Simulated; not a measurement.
# CH3Cl3GeO: single points with varied inputs, part 2 of 2

Gaussian basis; the settings change from run to run. Earlier steps stand in the parts before.

## (7) LC-wPBE/def2-TZVPD

Set apart from the defaults: unrestricted orbitals.

Input file in.yaml:

```yaml
crystal:
  periodic: [false, false, false]
  atoms:
    - {symbol: C, position_ang: [0.291123, -1.121790, 0.886338]}
    - {symbol: O, position_ang: [0.875588, -0.247282, -0.067337]}
    - {symbol: Ge, position_ang: [-0.097501, 0.980285, -0.831083]}
    - {symbol: Cl, position_ang: [-1.714817, 0.098957, -1.893841]}
    - {symbol: Cl, position_ang: [1.172929, 2.022599, -2.152077]}
    - {symbol: Cl, position_ang: [-0.907099, 2.303943, 0.623014]}
    - {symbol: H, position_ang: [1.081971, -1.790516, 1.227013]}
    - {symbol: H, position_ang: [-0.511324, -1.719911, 0.443775]}
    - {symbol: H, position_ang: [-0.102269, -0.572485, 1.747199]}
basis:
  gaussian: {orbitals: def2-TZVPD}
magnetization: {spin_polarized: true, initial_magnetization: 0}
hamiltonian: {xc: {name: LC-wPBE}}
```

Launch:

```sh
> dft run in.yaml --threads 4 --pin off --events-out ev --progress --plain --max-ram 11315MiB
```

Standard output, cut to the lines that bear on the results:

```text
Functional definition: LC-wPBE
  name "LC-wPBE"
  cite "Vydrov & Scuseria, J. Chem. Phys. 125, 234109 (2006) doi:10.1063/1.2409292"
  cite "Heyd & Scuseria, J. Chem. Phys. 120, 7274 (2004) doi:10.1063/1.1668634"
  cite "Ernzerhof & Perdew, J. Chem. Phys. 109, 3313 (1998) doi:10.1063/1.476928"
  cite "Perdew, Burke & Ernzerhof, Phys. Rev. Lett. 77, 3865 (1996) doi:10.1103/PhysRevLett.77.3865"
  parent pbe
[...]
1724 factors; their error is unknown
605 factors; integrals over basis functions are off by at most 4.1e-5 eV
[...]
mean field -97206.19030322 eV, -3572.2616049211 hartree, gradient 4.6e-5 eV, S^2 0.000000; 0 other end points of the search recorded, 0 dependent functions left out
reference -97206.19030323 eV, -3572.2616049215 hartree; 50, 50 occupied and 246, 246 virtual orbitals, 1724 factors
Total energy: -97206.19030323 eV, -3572.2616049215 hartree
```

Run time: 12 s. Hardware: 4 threads of Arm Neoverse V2, shared host; peak memory 1.2 GiB.

⟨S²⟩ 0.000.

## (8) r2SCAN0/x2c-TZVPPall

Options: a grid of angular degree 11.

in.yaml, as its differences from that of step 7:

```diff
@@ -13,4 +13,4 @@
 basis:
-  gaussian: {orbitals: def2-TZVPD}
-magnetization: {spin_polarized: true, initial_magnetization: 0}
-hamiltonian: {xc: {name: LC-wPBE}}
+  gaussian: {orbitals: x2c-TZVPPall, final_grid: {core_spheres: 5, valence_spheres: 4, degree: 11}}
+hamiltonian: {xc: {name: r2SCAN0}}
+output: {forces: true}
```

Launched as before.

Standard output, cut to the lines that bear on the results:

```text
Functional definition: r2SCAN0
  name "r2SCAN0"
  cite "Bursch, Neugebauer, Ehlert & Grimme, J. Chem. Phys. 156, 134105 (2022) doi:10.1063/5.0086040"
  cite "Furness, Kaplan, Ning, Perdew & Sun, J. Phys. Chem. Lett. 11, 8208 (2020) doi:10.1021/acs.jpclett.0c02405"
  cite "Furness, Kaplan, Ning, Perdew & Sun, J. Phys. Chem. Lett. 11, 9248 (2020) doi:10.1021/acs.jpclett.0c03077"
  parent r2scan
[...]
1842 factors; their error is unknown
[...]
mean field -97930.35515643 eV, -3598.8741724200 hartree, gradient 1.7e-5 eV, S^2 0.000000; 0 other end points of the search recorded, 0 dependent functions left out
[...]
reference -97930.35517015 eV, -3598.8741729242 hartree; 50, 50 occupied and 228, 228 virtual orbitals, 1842 factors
Total energy: -97930.35517015 eV, -3598.8741729242 hartree
Relativity: scalar
Atom 0 at     0.291123    -1.121790     0.886338 Å, force    -0.100678    -0.229956     0.224726 eV/Å
Atom 1 at     0.875588    -0.247282    -0.067337 Å, force    -0.245876     0.245197    -0.137027 eV/Å
Atom 2 at    -0.097501     0.980285    -0.831083 Å, force     0.415521     0.005124    -0.130830 eV/Å
Atom 3 at    -1.714817     0.098957    -1.893841 Å, force     0.120615     0.106979     0.173798 eV/Å
Atom 4 at     1.172929     2.022599    -2.152077 Å, force    -0.292808    -0.220436     0.285001 eV/Å
Atom 5 at    -0.907099     2.303943     0.623014 Å, force     0.015063    -0.181603    -0.155020 eV/Å
Atom 6 at     1.081971    -1.790516     1.227013 Å, force    -0.106665     0.156391    -0.101022 eV/Å
Atom 7 at    -0.511324    -1.719911     0.443775 Å, force     0.136746     0.168837     0.043311 eV/Å
Atom 8 at    -0.102269    -0.572485     1.747199 Å, force     0.058081    -0.050533    -0.202936 eV/Å
Dipole moment:    -0.045437    -0.254190     0.237271 e Å
```

Wall time 9.5 s (4 threads of Arm Neoverse V2, shared host); peak memory 1.2 GiB.

Largest force 0.464 eV/Å, dipole 1.68 D.

## (9) revPBE/6-31G*

Options: unrestricted orbitals, atoms shaken by 0.08 Å.

Input file in.yaml:

```yaml
crystal:
  periodic: [false, false, false]
  atoms:
    - {symbol: C, position_ang: [0.212518, -1.005532, 0.755746]}
    - {symbol: O, position_ang: [0.905108, -0.178051, -0.074740]}
    - {symbol: Ge, position_ang: [-0.094283, 1.014361, -0.805162]}
    - {symbol: Cl, position_ang: [-1.784841, 0.061368, -1.851703]}
    - {symbol: Cl, position_ang: [1.320290, 1.999845, -2.043622]}
    - {symbol: Cl, position_ang: [-0.971940, 2.313301, 0.733744]}
    - {symbol: H, position_ang: [1.193101, -1.770384, 1.198805]}
    - {symbol: H, position_ang: [-0.548114, -1.752367, 0.454423]}
    - {symbol: H, position_ang: [-0.149466, -0.656664, 1.980909]}
basis:
  gaussian: {orbitals: "6-31G*"}
magnetization: {spin_polarized: true, initial_magnetization: 0}
hamiltonian: {xc: {name: revPBE}}
output: {forces: true}
```

Launched as before.

Standard output, cut to the lines that bear on the results:

```text
Functional definition: revPBE
  name "revPBE"
  cite "Zhang & Yang, Phys. Rev. Lett. 80, 890 (1998) doi:10.1103/PhysRevLett.80.890"
  cite "Perdew, Burke & Ernzerhof, Phys. Rev. Lett. 77, 3865 (1996) doi:10.1103/PhysRevLett.77.3865"
[...]
1474 factors; their error is unknown
[...]
mean field -97199.96577895 eV, -3572.0328578732 hartree, gradient 3.3e-5 eV, S^2 0.000000; 0 other end points of the search recorded, 0 dependent functions left out
[...]
reference -97199.96582249 eV, -3572.0328594735 hartree; 50, 50 occupied and 78, 78 virtual orbitals, 1474 factors
Total energy: -97199.96582249 eV, -3572.0328594735 hartree
Atom 0 at     0.212518    -1.005532     0.755746 Å, force     2.507200    -4.365057     7.291679 eV/Å
Atom 1 at     0.905108    -0.178051    -0.074740 Å, force     0.592176    -0.230516    -0.111067 eV/Å
Atom 2 at    -0.094283     1.014361    -0.805162 Å, force    -1.829477     1.662248    -0.776399 eV/Å
Atom 3 at    -1.784841     0.061368    -1.851703 Å, force     0.373199     0.275279     0.059090 eV/Å
Atom 4 at     1.320290     1.999845    -2.043622 Å, force     0.131585     0.451144    -0.483267 eV/Å
Atom 5 at    -0.971940     2.313301     0.733744 Å, force     0.154617    -0.080851    -0.328845 eV/Å
Atom 6 at     1.193101    -1.770384     1.198805 Å, force    -2.682054     1.579046    -1.166259 eV/Å
Atom 7 at    -0.548114    -1.752367     0.454423 Å, force     0.009265     0.658804    -0.906877 eV/Å
Atom 8 at    -0.149466    -0.656664     1.980909 Å, force     0.743489     0.049903    -3.578055 eV/Å
Dipole moment:    -0.006028    -0.235238     0.139952 e Å
```

Run time: 3.2 s. Hardware: 4 threads of Arm Neoverse V2, shared host.

Largest force 8.860 eV/Å, dipole 1.32 D, ⟨S²⟩ 0.000.

## (10) r2SCANh/pcseg-2

This run has D4 dispersion, relativity set to none.

Input file in.yaml:

```yaml
crystal:
  periodic: [false, false, false]
  atoms:
    - {symbol: C, position_ang: [0.291123, -1.121790, 0.886338]}
    - {symbol: O, position_ang: [0.875588, -0.247282, -0.067337]}
    - {symbol: Ge, position_ang: [-0.097501, 0.980285, -0.831083]}
    - {symbol: Cl, position_ang: [-1.714817, 0.098957, -1.893841]}
    - {symbol: Cl, position_ang: [1.172929, 2.022599, -2.152077]}
    - {symbol: Cl, position_ang: [-0.907099, 2.303943, 0.623014]}
    - {symbol: H, position_ang: [1.081971, -1.790516, 1.227013]}
    - {symbol: H, position_ang: [-0.511324, -1.719911, 0.443775]}
    - {symbol: H, position_ang: [-0.102269, -0.572485, 1.747199]}
basis:
  gaussian: {orbitals: pcseg-2}
hamiltonian: {xc: {name: r2SCANh}, dispersion: d4, pseudopotentials: {relativity: none}}
```

Launched as before.

Standard output, cut to the lines that bear on the results:

```text
Functional definition: r2SCANh
  name "r2SCANh"
  cite "Bursch, Neugebauer, Ehlert & Grimme, J. Chem. Phys. 156, 134105 (2022) doi:10.1063/5.0086040"
  cite "Furness, Kaplan, Ning, Perdew & Sun, J. Phys. Chem. Lett. 11, 8208 (2020) doi:10.1021/acs.jpclett.0c02405"
  cite "Furness, Kaplan, Ning, Perdew & Sun, J. Phys. Chem. Lett. 11, 9248 (2020) doi:10.1021/acs.jpclett.0c03077"
  parent r2scan
[...]
1652 factors; their error is unknown
[...]
mean field -97222.28955655 eV, -3572.8532415684 hartree, gradient 2.5e-5 eV, S^2 0.000000; 0 other end points of the search recorded, 0 dependent functions left out
reference -97222.28956901 eV, -3572.8532420263 hartree; 50, 50 occupied and 197, 197 virtual orbitals, 1652 factors
Total energy: -97222.37333912 eV, -3572.8563205212 hartree
```

Run time: 9 s. Hardware: 4 threads of Arm Neoverse V2, shared host; peak memory 0.81 GiB.

## (11) All runs side by side

```csv
level,charge,multiplicity,geometry,functions,energy (eV),time
rPW86-PBE/ANO-RCC-VTZP,0,1,"shaken, point charge",247,-97996.110,7 s
B97/def2-TZVPD,1,2,shaken,296,-97206.079,3.3 min
RPBE/def2-SVP,0,1,relaxed,129,-97194.885,1.1 s
revPBE0/x2c-TZVPPall,0,1,relaxed,278,-97925.930,9.5 s
wB97M-V/aug-cc-pVDZ,0,1,relaxed,190,-97217.277,17 s
LC-wPBE/def2-TZVPD,0,1,relaxed,296,-97206.190,12 s
r2SCAN0/x2c-TZVPPall,0,1,relaxed,278,-97930.355,9.5 s
revPBE/6-31G*,0,1,shaken,128,-97199.966,3.2 s
r2SCANh/pcseg-2,0,1,relaxed,247,-97222.373,9 s
```

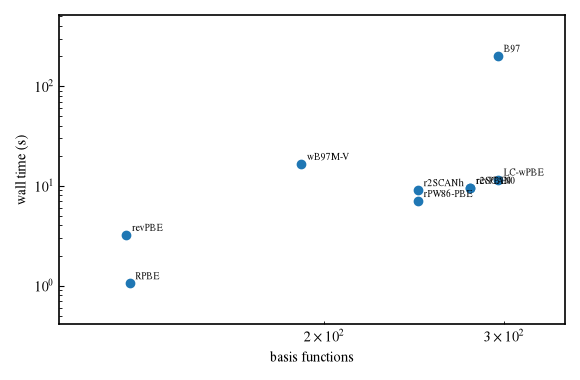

Wall time against the number of basis functions (shared host).

## (12) Summary of results

This closing draws on all 2 parts.

| quantity | value |
| --- | --- |
| runs | 9 |
| quickest | RPBE/def2-SVP, 1.1 s |
| slowest | B97/def2-TZVPD, 3.3 min |
| spread of total energies, same state and geometry | 735.5 eV |
| dipole, same state and geometry | 1.64 to 1.68 D |

In words: B97/def2-TZVPD took 191 times as long as RPBE/def2-SVP. The jobs differ in tasks and options as well as level. Total energies at one charge and spin differ by 735 eV between levels, so only differences within one level mean anything. Some of these runs are scalar-relativistic and others not, which shifts the totals of all-electron atoms past neon by several eV an atom and more; core potentials, where a basis has them, take the core out of the total altogether. At the PBE0-D4/def2-TZVP geometry and in the same state, the sound runs without point charges leave forces up to 0.87 eV/Å (RPBE/def2-SVP), against 8.9 eV/Å where the atoms were moved. At that geometry and state the dipole changes by 3 % between the lowest and highest value.
